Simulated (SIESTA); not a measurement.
**Er: 7 runs along one coordinate**

System: Er (P6₃/mmc, 2 atoms in the cell).
Method: Kohn-Sham DFT of a periodic cell, PBE, PseudoDojo 3+ lanthanides (4f in the core), converted to PSML, spin-polarised (SIESTA 5.4.2).

The 7 runs differ only in the geometry, by an even scaling of the cell at fixed fractional positions. The structure derives from an entry of the Crystallography Open Database.

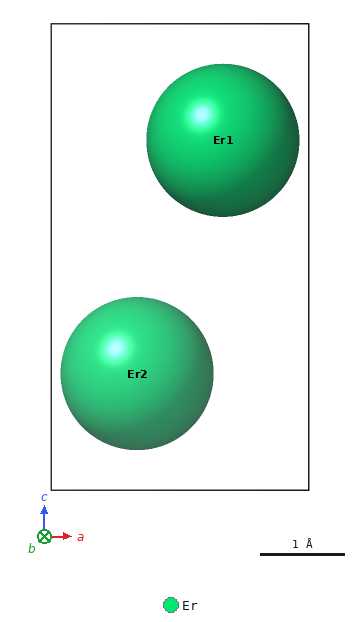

Figure 1. The structure of run 4 (spheres-only view of the cell of the calculation, along the b axis; atoms are numbered from 1 in the order of the input). An atom can appear more than once, as a periodic image.

### Input of run 4
```
SystemName                      Er
SystemLabel                     Er
NumberOfSpecies                 1
NumberOfAtoms                   2
%block ChemicalSpeciesLabel
  1  68 Er
%endblock ChemicalSpeciesLabel

LatticeConstant                 1.0 Ang
%block LatticeVectors
     3.5588000000     0.0000000000     0.0000000000
    -1.7794000000     3.0820112070     0.0000000000
     0.0000000000     0.0000000000     5.5874000000
%endblock LatticeVectors
AtomicCoordinatesFormat         Ang
%block AtomicCoordinatesAndAtomicSpecies
     1.7794000002     1.0273370689     4.1905500000  1
    -0.0000000002     2.0546741381     1.3968500000  1
%endblock AtomicCoordinatesAndAtomicSpecies

%block kgrid.MonkhorstPack
    9   0   0  0.0
    0   9   0  0.0
    0   0   5  0.0
%endblock kgrid.MonkhorstPack
XC.Functional                   GGA
XC.Authors                      PBE
PAO.BasisSize                   DZP
PAO.EnergyShift                 0.003 Ry
Mesh.Cutoff                     800 Ry
Spin                            polarized
%block DM.InitSpin
    1   3.000
    2   3.000
%endblock DM.InitSpin
OccupationFunction              FD
ElectronicTemperature           0.05 eV
MaxSCFIterations                200
SCF.MustConverge                false
SCF.Mixer.Method                Pulay
SCF.Mixer.Weight                0.1
SCF.Mixer.History               10
SCF.DM.Tolerance                5.0e-05
SCF.H.Tolerance                 1.0e-03 eV
WriteForces                     true
Charge.Mulliken                 end
%block SyntheticAtoms
  1
  6 6 5 5
  2.0 0.0 1.0 0.0
%endblock SyntheticAtoms
%block PAO.Basis
  Er 5
  n=5 0 2
    3.490 0.000
  n=6 0 2
    8.412 0.000
  n=5 1 2
    4.231 0.000
  n=6 1 1
    8.412
  n=5 2 2
    8.756 0.000
%endblock PAO.Basis
```

Command:
```bash
siesta Er.fdf > Er.out 2>&1
```

Run 3 differs from it as follows:
```diff
-     3.5588000000     0.0000000000     0.0000000000
-    -1.7794000000     3.0820112070     0.0000000000
-     0.0000000000     0.0000000000     5.5874000000
+     3.5349147166     0.0000000000     0.0000000000
+    -1.7674573583     3.0613259448     0.0000000000
+     0.0000000000     0.0000000000     5.5498995412
-     1.7794000002     1.0273370689     4.1905500000  1
-    -0.0000000002     2.0546741381     1.3968500000  1
+     1.7674573585     1.0204419815     4.1624246559  1
+    -0.0000000002     2.0408839633     1.3874748853  1
```

### Results, with one run withheld

| run | volume per atom (Å³) | free energy per atom, from the lowest run given (meV) | pressure (GPa) |
| --- | --- | --- | --- |
| 1 | 28.804 | 15.07 | 2.91 |
| 2 | 29.416 | 6.13 | 1.81 |
| 3 | 30.029 | ? | ? |
| 4 | 30.642 | 0.00 | −0.15 |
| 5 | 31.255 | 2.31 | −1.03 |
| 6 | 31.868 | 7.84 | −1.84 |
| 7 | 32.481 | 16.40 | −2.62 |

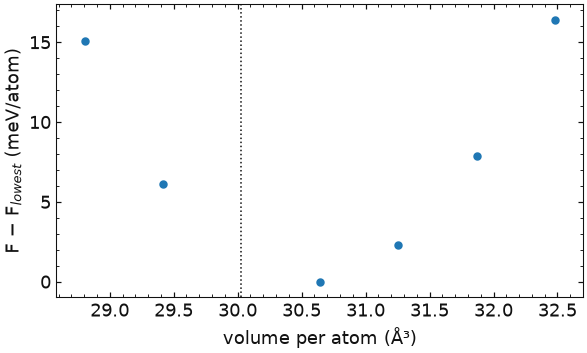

Figure 2. Free energy per atom of the runs given; the dotted line marks run 3.

What should run 3 give?

A cubic polynomial in V^(−2/3) (the Birch–Murnaghan form), fitted to the 6 runs given, misses them by at most 0.01 meV per atom. With x = V^(−2/3) − 0.10200 Å⁻², it reads F = 0.073024 − 670.2 x + 9.4702e+05 x² − 6.4409e+06 x³ (meV per atom). At run 3 it gives 1.19 meV per atom, and the run itself gives 1.19. The slope of the fit gives a pressure −dF/dV of 0.79 GPa there, and the run prints 0.80 GPa. The fit has its minimum at 30.538 Å³ per atom, where V d²F/dV² gives 45.9 GPa. Cell shape and fractional positions are held, so this is the stiffness under even scaling; the relaxed bulk modulus wasn't computed.

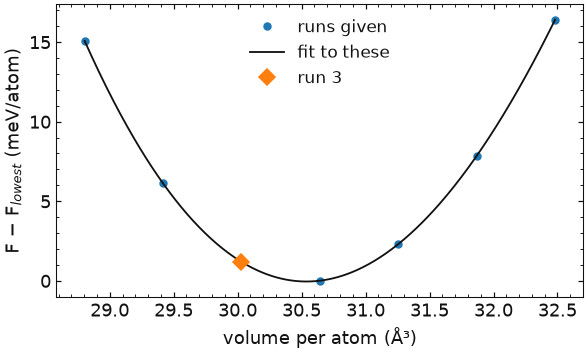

Figure 3. The fit and the withheld run.

### Some lines of the output (run 3)
```
[...]
outcell: Cell volume (Ang**3)        :     60.0584
stepf: Fermi-Dirac step function
siesta: Etot    =     -2455.819569
siesta: FreeEng =     -2455.839605
        iscf     Eharris(eV)        E_KS(eV)     FreeEng(eV)     dDmax    Ef(eV) dHmax(eV)
siesta: E_KS(eV) =            -2456.3162
siesta: E_KS - E_eggbox =     -2456.3162
siesta: Etot    =     -2456.316193
siesta: FreeEng =     -2456.345830
siesta:         Fermi =      -3.623253
siesta: Cell volume =         60.058383 Ang**3
    Orbital volume contribution        =           3.740570 eV
```

Notes: Points of doubt noted for this run: mulliken charges of long orbitals; trivalent lanthanide file without f moment. With a small basis of atomic orbitals these values can differ much from converged plane-wave results.

Cost: 7 timed runs behind this (PBE single point; inputs of 2 atoms) took 3 to 3.6 min of wall time each (median 3.1 min), on one thread of Intel Xeon Platinum 8488C (Sapphire Rapids). Launch command of the longest: `siesta < Er.fdf > Er.out 2>&1`. The hosts were shared, so the times are rough.
